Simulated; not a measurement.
# Single-point calculation of CH₅FOSSi

System: CH₅FOSSi, SMILES OC(F)[SiH2]S.
Method: RKS wB97M-V/def2-TZVPP.

The geometry comes from this level: PBE0-D4/def2-TZVP. Figures and captions count atoms from 1; the log counts them from 0 in places.

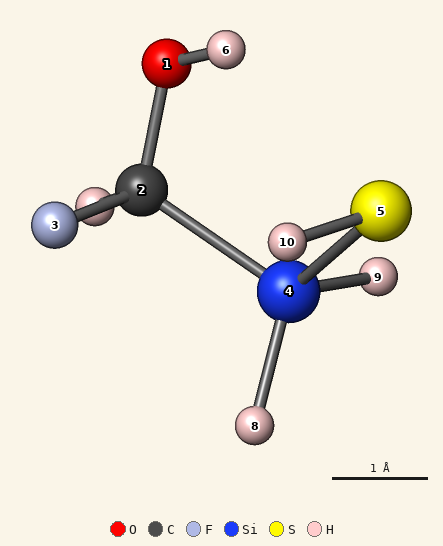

Figure 1. The input geometry (ball-and-stick view, seen at a tilt; atoms are numbered from 1 in the order of the input).

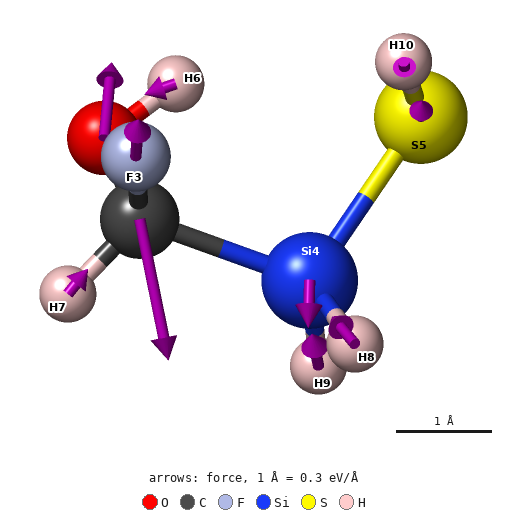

Figure 2. Forces on the atoms as pink arrows (ball-and-stick view, seen at an oblique angle; atoms are numbered from 1 in the order of the input). The largest act on C2 (0.46 eV/Å); O1 (0.31 eV/Å); F3 (0.22 eV/Å); H8 (0.19 eV/Å), among others. The geometry is not a stationary point of this energy.

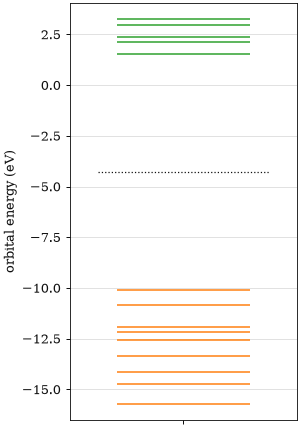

Figure 3. Orbital energies near the frontier; the dotted line parts filled from empty levels, and levels within 0.02 eV of each other stand side by side. Highest filled −10.11 eV, lowest empty 1.54 eV, 11.65 eV apart.

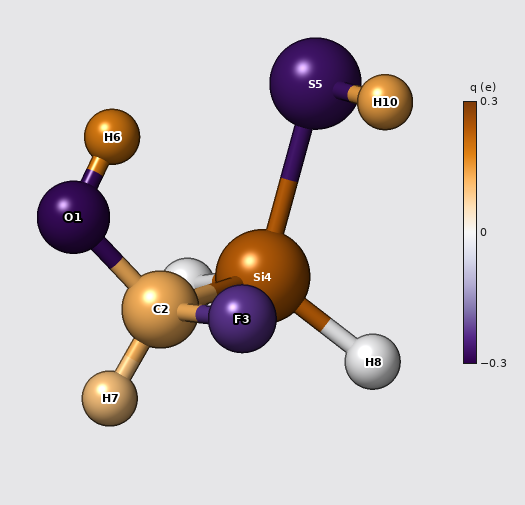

Figure 4. Mulliken charges, as the colour of each atom (ball-and-stick view, seen at a tilt; atoms are numbered from 1 in the order of the input). By element: O −0.28, C +0.12, F −0.23, Si +0.23, S −0.27 and H −0.01 to +0.19 e.

These pictures come from the run below.

## Input
```yaml
crystal:
  periodic: [false, false, false]
  atoms:
    - {symbol: O, position_ang: [-0.853340, 0.861081, 1.359230]}
    - {symbol: C, position_ang: [0.376631, 0.401769, 0.966028]}
    - {symbol: F, position_ang: [1.131452, 1.447083, 0.413647]}
    - {symbol: Si, position_ang: [0.258664, -0.952578, -0.381097]}
    - {symbol: S, position_ang: [-1.172879, -0.224774, -1.796719]}
    - {symbol: H, position_ang: [-1.419856, 0.931966, 0.576877]}
    - {symbol: H, position_ang: [0.906620, 0.087890, 1.870059]}
    - {symbol: H, position_ang: [1.582229, -1.212169, -0.995664]}
    - {symbol: H, position_ang: [-0.331592, -2.192326, 0.177794]}
    - {symbol: H, position_ang: [-0.394729, 0.800959, -2.187156]}
basis:
  gaussian: {orbitals: def2-TZVPP}
hamiltonian: {xc: {name: wB97M-V}}
output: {forces: true, orbitals: {seedname: orbitals}}
```

Command:
```bash
dft run in.yaml --threads 4 --pin off --events-out ev --progress --plain --max-ram 10444MiB
```

## What the program printed
```
Functional definition: wB97M-V
  name "wB97M-V"
  cite "Mardirossian & Head-Gordon, J. Chem. Phys. 144, 214110 (2016) doi:10.1063/1.4952647"
  cite "Becke, J. Chem. Phys. 107, 8554 (1997) doi:10.1063/1.475007"
  cite "Vydrov & Van Voorhis, J. Chem. Phys. 133, 244103 (2010) doi:10.1063/1.3521275"
  # Of w^i u^j: cxij and so on, Table III.
  parameter omega = 0.3/bohr
  parameter cx = 0.15
  parameter cx01 = 1.007
  parameter cx10 = 0.259
  parameter css00 = 0.443
  parameter css04 = -1.437
  parameter css10 = -4.535
  parameter css20 = -3.390
  parameter css43 = 4.278
  parameter cos00 = 1.000
  parameter cos10 = 1.358
  parameter cos20 = 2.924
  parameter cos21 = -8.812
  parameter cos60 = -1.390
  parameter cos61 = 9.142
  parameter b = 6.0
  parameter c = 0.01
  gx(w, u) = 1 - cx + cx01*u + cx10*w
  gss(w, u) = css00 + css04*u^4 + css10*w + css20*w^2 + css43*w^4*u^3
  gos(w, u) = cos00 + cos10*w + (cos20 + cos21*u)*w^2 + (cos60 + cos61*u)*w^6
  exchange = spin_sum(e_x_unif_sr(omega)*gx(b97_w, b97_u_x)) + cx*exact_x_sr(omega) + exact_x_lr(omega)
  correlation = spin_sum(e_c_pw_mod_same_spin*gss(b97_w, b97_u_same))
      + integral(e_c_pw_mod_opposite_spin*gos(b97_w_opposite, b97_u_opposite)) + vv10(b, c)
1364 factors; their error is unknown
294 factors; integrals over basis functions are off by at most 1.1e-5 eV
mean field evaluation 1: about -24593.0279 eV, gradient 4.3e1 eV
mean field evaluation 2: about -24593.2798 eV, gradient 4.5e1 eV
mean field evaluation 4: about -24596.1637 eV, gradient 1.6e0 eV
mean field evaluation 8: about -24596.1774 eV, gradient 4.0e-2 eV
mean field evaluation 16: about -24596.1860 eV, gradient 9.5e-5 eV
mean field -24596.18604662 eV, -903.8931653197 hartree, gradient 5.5e-5 eV, S^2 0.000000; 0 other end points of the search recorded, 0 dependent functions left out
the calculation of the forces begins
reference -24596.18609306 eV, -903.8931670263 hartree; 29, 29 occupied and 218, 218 virtual orbitals, 1364 factors
Total energy: -24596.18609306 eV, -903.8931670263 hartree
Atom 0 at    -0.853340     0.861081     1.359230 Å, force    -0.291097     0.108133    -0.030741 eV/Å
Atom 1 at     0.376631     0.401769     0.966028 Å, force     0.198049    -0.406991     0.055922 eV/Å
Atom 2 at     1.131452     1.447083     0.413647 Å, force     0.096946     0.163974    -0.100283 eV/Å
Atom 3 at     0.258664    -0.952578    -0.381097 Å, force     0.097827    -0.111128     0.040898 eV/Å
Atom 4 at    -1.172879    -0.224774    -1.796719 Å, force     0.046026     0.071146    -0.043024 eV/Å
Atom 5 at    -1.419856     0.931966     0.576877 Å, force     0.033406     0.014610     0.099235 eV/Å
Atom 6 at     0.906620     0.087890     1.870059 Å, force    -0.047542     0.039035    -0.082365 eV/Å
Atom 7 at     1.582229    -1.212169    -0.995664 Å, force    -0.160521     0.042793     0.085610 eV/Å
Atom 8 at    -0.331592    -2.192326     0.177794 Å, force     0.073590     0.147249    -0.056408 eV/Å
Atom 9 at    -0.394729     0.800959    -2.187156 Å, force    -0.046683    -0.068821     0.031156 eV/Å
Dipole moment:     0.044694    -0.267160    -0.137480 e Å
```

## Results in brief

```json
{"quantity": "outcome", "value": "converged"}
{"quantity": "total energy", "value": "−24596.1861 eV"}
{"quantity": "SCF solution under orbital rotations", "value": "stable"}
{"quantity": "HOMO", "value": "−10.11 eV"}
{"quantity": "LUMO", "value": "1.54 eV"}
{"quantity": "largest force (length of the vector)", "value": "0.456 eV/Å"}
{"quantity": "dipole moment", "value": "1.46 D"}
{"quantity": "hardware", "value": "4 threads of Arm Neoverse V2, 23 GiB of memory available, shared host"}
{"quantity": "wall time", "value": "9.5 s (CPU time 36 s)"}
{"quantity": "peak memory", "value": "0.92 GiB"}
```
